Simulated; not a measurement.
**GaAs: geometry relaxation (part 1 of 2)**

The run: geometry relaxation of GaAs (2 atoms in the cell). Method and program: DFT PBE, scalar-relativistic, plane waves, PAW, no spin polarisation.

The structure derives from an entry of the Crystallography Open Database. It belongs to a series of runs on one base structure; here: film's bulk on the substrate's plane, third vector and atoms relaxed. Figures and captions count atoms from 1; the log counts them from 0 in places.

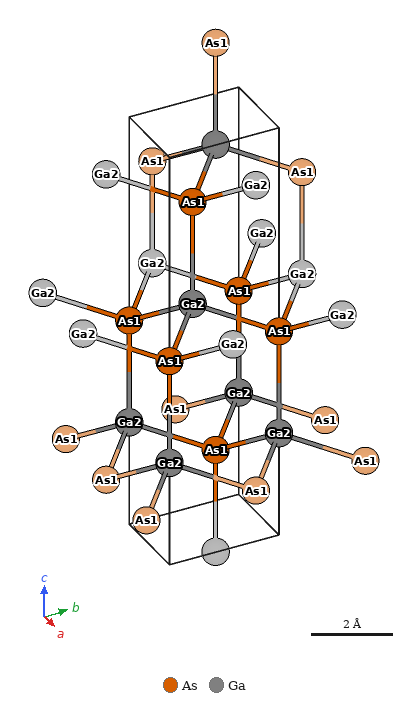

The structure as given in the input (ball-and-stick view of the cell 3 times as large as that of the calculation, set on its symmetry axes, seen slightly off an axis; neighbours outside the cell are drawn fainter; atoms are numbered from 1 in the order of the input). An atom can appear more than once, as a periodic image. Near neighbours in the periodic cell (some may lie outside the picture): As has 4 Ga at 2.40 to 2.64 Å; Ga has 4 As at 2.40 to 2.64 Å.

Input
```yaml
crystal:
  lattice:
    - [3.8677060756, 0.0, 0.0]
    - [-1.9338530378, 3.3495317159, 0.0]
    - [1.9338530378, 1.116510572, 3.5186759329]
  atoms:
    - { symbol: As, position: [0.0, 0.5, 0.5] }
    - { symbol: Ga, position: [0.5, 0.25, 0.25] }
basis:
  ecutwfc: 420
kpoints:
  mp_grid: { grid: [9, 9, 10] }
hamiltonian:
  xc: pbe
scf:
  occupations: { method: gaussian, width: 0.02 }
output:
  forces: true
  stress: true
  eigenvalues: true
relax:
  adjacent_minimum: "off"
  f_tol: 0.01
  max_steps: 50
  cell: { fix: [a, b, gamma], stress_tol: 0.1 }
```

Launched with:
```bash
dft run input.yaml --threads 1 --pin off --max-ram 2560MiB --backend cpu --events-out ev --progress --plain --runs-dir out
```

What the program printed
```
Warning: crystal.symmetry: narrowed to the stabiliser of the k-point mesh — unitary ops 6 → 2; excluded 4 operations that carry a point of the 9×9×10 mesh (shift [0, 0, 0]) off the mesh (the run samples exactly the mesh kpoints.mp_grid names, as under crystal.symmetry.detect: false, and its converged state has the mesh's symmetry, not the crystal's; ε∞, the Born charges and the force constants of a linear response (`dielectric:` by the response, `phonons.method: dfpt`) are averaged over those of the crystal's operations that the state keeps within a tolerance, where `mesh_tensors`, `unaveraged_element` or `gamma_mean_max_change_ev_ang2` stands beside them; a row that `dielectric.field_direction` solves alone is averaged likewise, with nothing beside; a Γ-centred mesh of equal divisions is mapped onto itself by every operation and keeps the whole group, as does a half-shifted one under kpoints.further_shifts: images)
Engine: dft, x86_64-unknown-linux-gnu
Pseudopotentials: kind: paw
Pseudopotential: As, paw, valence charge 15, recommended cutoff 420 eV (normal), As.paw
Pseudopotential: Ga, paw, valence charge 13, recommended cutoff 420 eV (normal), Ga.paw
Functional definition: PBE
  parameter kappa = 0.804
  parameter beta = 0.06672455060314922
  exchange = pbe_x(kappa = kappa, mu = beta*pi^2/3)
  correlation = pbe_c(beta = beta)
Crystal: 2 atoms, lattice volume = 45.584 Å³
Basis set: ecut = 420 eV, 899 PW (Γ), exchange–correlation on 54×54×60 points (8 copies of the dense FFT grid, shifted against one another)
Bands: 18, of which v1, the nominal top of the filled ones, is band 14 counted from 1 (13 counted from 0)
Symmetry: 2 space group operations
k-points: 230 of 810 (time reversal used)
Non-local potential: As, projectors of the file, l = 0: 2, l = 1: 2, l = 2: 3, l = 3: 1
Non-local potential: Ga, projectors of the file, l = 0: 2, l = 1: 2, l = 2: 3, l = 3: 1
PAW form: soft (Blöchl's): semilocal exchange-correlation on the pseudo side does not see the compensation charge
PAW one-centre angular grid: As, 590 points (default); XC on 64 Gauss nodes
PAW one-centre angular grid: Ga, 590 points (default); XC on 64 Gauss nodes
Initial density: superposition of atomic densities (neutral atoms: chi_scale 0, normalization atom), corrected by the library's trained network
Initial wavefunctions: pseudopotential atomic-orbital guess
Functional: x = pbe(κ = 0.804, μ = 0.2195149727645171), c = pbe(β = 0.06672455060314922)
SCF iter   1: F=—  HF=-8639.692123 eV  |F-HF|=—  |Δ(HF+E_count)|=         —  Δρ=1.47e-3  dr2=1.41e-3  ethr=1.77e-3  ⟨swp⟩=6.0  Hψ=19780  notcnv=0
preconditioner: auto → none  [insulator: Δε(μ)=0.142 eV  Ē_g=15.444 eV  σ=0.020 eV  W_gap=1.00  n_scr=14 (ndim 8)  ℏωp=23.3 eV  f_vac=0.088  D(μ)=0.00/eV (n_scr^D=0)  ε∞_Penn≈3.3]
SCF iter   2: F=—  HF=-8639.691420 eV  |F-HF|=—  |Δ(HF+E_count)|=   7.04e-4  Δρ=8.20e-4  dr2=2.55e-4  ethr=5.04e-6  ⟨swp⟩=2.0  Hψ=8970  notcnv=0
SCF iter   3: F=—  HF=-8639.691339 eV  |F-HF|=—  |Δ(HF+E_count)|=   8.04e-5  Δρ=2.54e-4  dr2=3.06e-5  ethr=9.11e-7  ⟨swp⟩=2.0  Hψ=6275  notcnv=0
SCF iter   4: F=—  HF=-8639.691362 eV  |F-HF|=—  |Δ(HF+E_count)|=   2.26e-5  Δρ=1.12e-4  dr2=5.58e-6  ethr=1.09e-7  ⟨swp⟩=2.0  Hψ=4920  notcnv=0
SCF iter   5: F=—  HF=-8639.691367 eV  |F-HF|=—  |Δ(HF+E_count)|=   5.55e-6  Δρ=2.58e-5  dr2=3.48e-7  ethr=1.99e-8  ⟨swp⟩=2.9  Hψ=7252  notcnv=0
SCF iter   6: F=-8639.691368 eV  HF=-8639.691368 eV  |F-HF|=6.03e-9  |Δ(HF+E_count)|=   2.55e-7  Δρ=6.98e-6  dr2=1.50e-8  ethr=3.57e-10  ⟨swp⟩=5.3  Hψ=18812  notcnv=0
SCF 1 converged in 6 iterations: F = -8639.691368 eV  dr2 = 1.50e-8
  greatest PAW one-centre occupation: 0.999 electrons in one spin orbital (limit 2), on the As atom at site 0 (counted from 0), in its partial waves of l = 2
relax step   1: F+E_penalty+E_count = -8639.69136760 eV  Δ(F+E_penalty+E_count) = +0.000e0 eV  max|allowed force component| = 5.960e-1 eV/Å  Δτ_max = 0.0000 Å  P = +3.937 GPa  Ω = 45.584 Å³  fix = [a, b, gamma]  reactions: a +10.413, b +6.942 GPa; gamma -2.004 GPa/rad  (6 SCF iters, dr2 threshold 1.00e-7 eV, accepted)
Crystal: 2 atoms, lattice volume = 43.887 Å³
Basis set: ecut = 420 eV, 863 PW (Γ), exchange–correlation on 54×54×60 points (8 copies of the dense FFT grid, shifted against one another)
Initial density: handed on by an earlier stage of this run
Initial wavefunctions: those handed on with the density
iter 1 solved again at ethr=1.75e-5 eV; its pass at ethr=3.10e-3 eV (dr2=4.90e-3 eV) is discarded
SCF iter   1: F=—  HF=-8639.748266 eV  |F-HF|=—  |Δ(HF+E_count)|=         —  Δρ=4.12e-3  dr2=5.14e-3  ethr=1.75e-5  ⟨swp⟩=2.0  Hψ=29841  notcnv=0
preconditioner: auto → none  [insulator: Δε(μ)=0.338 eV  Ē_g=15.615 eV  σ=0.020 eV  W_gap=1.00  n_scr=14 (ndim 8)  ℏωp=23.8 eV  f_vac=0.059  D(μ)=0.00/eV (n_scr^D=0)  ε∞_Penn≈3.3]
SCF iter   2: F=—  HF=-8639.747434 eV  |F-HF|=—  |Δ(HF+E_count)|=   8.33e-4  Δρ=1.71e-3  dr2=7.62e-4  ethr=1.75e-5  ⟨swp⟩=2.9  Hψ=6770  notcnv=0
SCF iter   3: F=—  HF=-8639.747553 eV  |F-HF|=—  |Δ(HF+E_count)|=   1.19e-4  Δρ=2.89e-4  dr2=1.96e-5  ethr=2.72e-6  ⟨swp⟩=2.0  Hψ=6886  notcnv=0
SCF iter   4: F=—  HF=-8639.747567 eV  |F-HF|=—  |Δ(HF+E_count)|=   1.46e-5  Δρ=1.30e-4  dr2=5.25e-6  ethr=7.02e-8  ⟨swp⟩=2.5  Hψ=7289  notcnv=0
SCF iter   5: F=—  HF=-8639.747565 eV  |F-HF|=—  |Δ(HF+E_count)|=   2.63e-6  Δρ=3.35e-5  dr2=2.78e-7  ethr=1.87e-8  ⟨swp⟩=2.0  Hψ=6210  notcnv=0
SCF iter   6: F=-8639.747565 eV  HF=-8639.747565 eV  |F-HF|=7.53e-9  |Δ(HF+E_count)|=   1.08e-7  Δρ=7.73e-6  dr2=1.88e-8  ethr=7.14e-10  ⟨swp⟩=6.1  Hψ=20911  notcnv=0
SCF 2 converged in 6 iterations: F = -8639.747565 eV  dr2 = 1.88e-8
relax step   2: F+E_penalty+E_count = -8639.74756468 eV  Δ(F+E_penalty+E_count) = -5.620e-2 eV  max|allowed force component| = 1.290e-1 eV/Å  Δτ_max = 0.0276 Å  P = +5.775 GPa  Ω = 43.887 Å³  energy of the carried Pulay correction = +3.877e-4 eV  fix = [a, b, gamma]  reactions: a +10.545, b +7.031 GPa; gamma -2.029 GPa/rad  (6 SCF iters, dr2 threshold 2.00e-7 eV, accepted)
Crystal: 2 atoms, lattice volume = 43.894 Å³
iter 1 solved again at ethr=7.34e-7 eV; its pass at ethr=3.10e-3 eV (dr2=2.05e-4 eV) is discarded
SCF iter   1: F=—  HF=-8639.748350 eV  |F-HF|=—  |Δ(HF+E_count)|=         —  Δρ=1.12e-3  dr2=2.00e-4  ethr=7.34e-7  ⟨swp⟩=2.0  Hψ=23537  notcnv=0
preconditioner: auto → none  [insulator: Δε(μ)=0.302 eV  Ē_g=15.593 eV  σ=0.020 eV  W_gap=1.00  n_scr=14 (ndim 8)  ℏωp=23.8 eV  f_vac=0.070  D(μ)=0.00/eV (n_scr^D=0)  ε∞_Penn≈3.3]
SCF iter   2: F=—  HF=-8639.748322 eV  |F-HF|=—  |Δ(HF+E_count)|=   2.77e-5  Δρ=4.82e-4  dr2=3.57e-5  ethr=7.15e-7  ⟨swp⟩=2.0  Hψ=5801  notcnv=0
SCF iter   3: F=—  HF=-8639.748325 eV  |F-HF|=—  |Δ(HF+E_count)|=   3.21e-6  Δρ=4.55e-5  dr2=3.35e-7  ethr=1.27e-7  ⟨swp⟩=2.1  Hψ=5570  notcnv=0
SCF iter   4: F=-8639.748326 eV  HF=-8639.748326 eV  |F-HF|=4.13e-8  |Δ(HF+E_count)|=   3.82e-7  Δρ=1.04e-5  dr2=3.73e-8  ethr=7.14e-10  ⟨swp⟩=6.0  Hψ=22205  notcnv=0
SCF 3 converged in 4 iterations: F = -8639.748326 eV  dr2 = 3.73e-8
relax step   3: F+E_penalty+E_count = -8639.74832561 eV  Δ(F+E_penalty+E_count) = -7.609e-4 eV  max|allowed force component| = 5.389e-2 eV/Å  Δτ_max = 0.0103 Å  P = +5.623 GPa  Ω = 43.894 Å³  energy of the carried Pulay correction = +3.860e-4 eV  fix = [a, b, gamma]  reactions: a +10.034, b +6.691 GPa; gamma -1.930 GPa/rad  (4 SCF iters, dr2 threshold 2.00e-7 eV, accepted)
Crystal: 2 atoms, lattice volume = 43.902 Å³
iter 1 solved again at ethr=6.29e-8 eV; its pass at ethr=3.10e-3 eV (dr2=1.76e-5 eV) is discarded
SCF iter   1: F=—  HF=-8639.748479 eV  |F-HF|=—  |Δ(HF+E_count)|=         —  Δρ=3.26e-4  dr2=1.73e-5  ethr=6.29e-8  ⟨swp⟩=2.8  Hψ=23599  notcnv=0
preconditioner: auto → none  [insulator: Δε(μ)=0.316 eV  Ē_g=15.593 eV  σ=0.020 eV  W_gap=1.00  n_scr=14 (ndim 8)  ℏωp=23.8 eV  f_vac=0.070  D(μ)=0.00/eV (n_scr^D=0)  ε∞_Penn≈3.3]
SCF iter   2: F=—  HF=-8639.748476 eV  |F-HF|=—  |Δ(HF+E_count)|=   3.04e-6  Δρ=1.38e-4  dr2=2.98e-6  ethr=6.19e-8  ⟨swp⟩=2.0  Hψ=5819  notcnv=0
SCF iter   3: F=-8639.748476 eV  HF=-8639.748476 eV  |F-HF|=1.36e-8  |Δ(HF+E_count)|=   1.65e-7  Δρ=1.48e-5  dr2=4.04e-8  ethr=6.48e-10  ⟨swp⟩=4.4  Hψ=21323  notcnv=0
SCF 4 converged in 3 iterations: F = -8639.748476 eV  dr2 = 4.04e-8
relax step   4: F+E_penalty+E_count = -8639.74847648 eV  Δ(F+E_penalty+E_count) = -1.509e-4 eV  max|allowed force component| = 1.359e-3 eV/Å  Δτ_max = 0.0030 Å  P = +5.645 GPa  Ω = 43.902 Å³  energy of the carried Pulay correction = +3.840e-4 eV  fix = [a, b, gamma]  reactions: a +10.171, b +6.782 GPa; gamma -1.956 GPa/rad  (3 SCF iters, dr2 threshold 1.82e-7 eV, accepted)
Initial wavefunctions: pseudopotential atomic-orbital guess (no wavefunctions were taken with the density)
iter 1 solved again at ethr=2.79e-7 eV; its pass at ethr=3.10e-3 eV (dr2=7.80e-5 eV) is discarded
SCF iter   1: F=—  HF=-8639.748114 eV  |F-HF|=—  |Δ(HF+E_count)|=         —  Δρ=4.69e-5  dr2=3.20e-7  ethr=2.79e-7  ⟨swp⟩=3.0  Hψ=29406  notcnv=0
preconditioner: auto → none  [insulator: Δε(μ)=0.315 eV  Ē_g=15.593 eV  σ=0.020 eV  W_gap=1.00  n_scr=14 (ndim 8)  ℏωp=23.8 eV  f_vac=0.070  D(μ)=0.00/eV (n_scr^D=0)  ε∞_Penn≈3.3]
SCF iter   2: F=—  HF=-8639.748114 eV  |F-HF|=—  |Δ(HF+E_count)|=   3.60e-7  Δρ=3.44e-5  dr2=2.05e-7  ethr=1.14e-9  ⟨swp⟩=2.0  Hψ=6830  notcnv=0
SCF iter   3: F=—  HF=-8639.748114 eV  |F-HF|=—  |Δ(HF+E_count)|=   9.84e-8  Δρ=5.54e-6  dr2=8.16e-9  ethr=7.31e-10  ⟨swp⟩=2.0  Hψ=6138  notcnv=0
SCF iter   4: F=—  HF=-8639.748114 eV  |F-HF|=—  |Δ(HF+E_count)|=   1.03e-8  Δρ=2.19e-6  dr2=1.27e-9  ethr=2.91e-11  ⟨swp⟩=2.0  Hψ=7360  notcnv=0
SCF iter   5: F=—  HF=-8639.748114 eV  |F-HF|=—  |Δ(HF+E_count)|=  2.16e-10  Δρ=6.62e-7  dr2=8.79e-11  ethr=4.55e-12  ⟨swp⟩=2.0  Hψ=7360  notcnv=0
SCF iter   6: F=-8639.748114 eV  HF=-8639.748114 eV  |F-HF|=0.00e0  |Δ(HF+E_count)|=  6.91e-11  Δρ=9.50e-8  dr2=1.52e-12  ethr=1.00e-12  ⟨swp⟩=4.0  Hψ=14703  notcnv=0
SCF 5 converged in 6 iterations: F = -8639.748114 eV  dr2 = 1.52e-12
relax step   5: F+E_penalty+E_count = -8639.74811408 eV  Δ(F+E_penalty+E_count) = +3.624e-4 eV  max|allowed force component| = 1.314e-3 eV/Å  Δτ_max = 0.0000 Å  P = +5.644 GPa  Ω = 43.902 Å³  fix = [a, b, gamma]  reactions: a +10.170, b +6.781 GPa; gamma -1.956 GPa/rad  stress off target by 2.02e-2 GPa on what of the cell is left free  SCF on the basis re-selected at this cell (its energy is not comparable with the rows above)  (6 SCF iters)
```

Cost: the PBE cell relaxation behind this (2 atoms in its input) took 24 s (wall time) on one thread of AMD EPYC 9R45 (Zen 5), with a peak memory of 0.58 GiB. The host was shared with other jobs. The program was a development build.
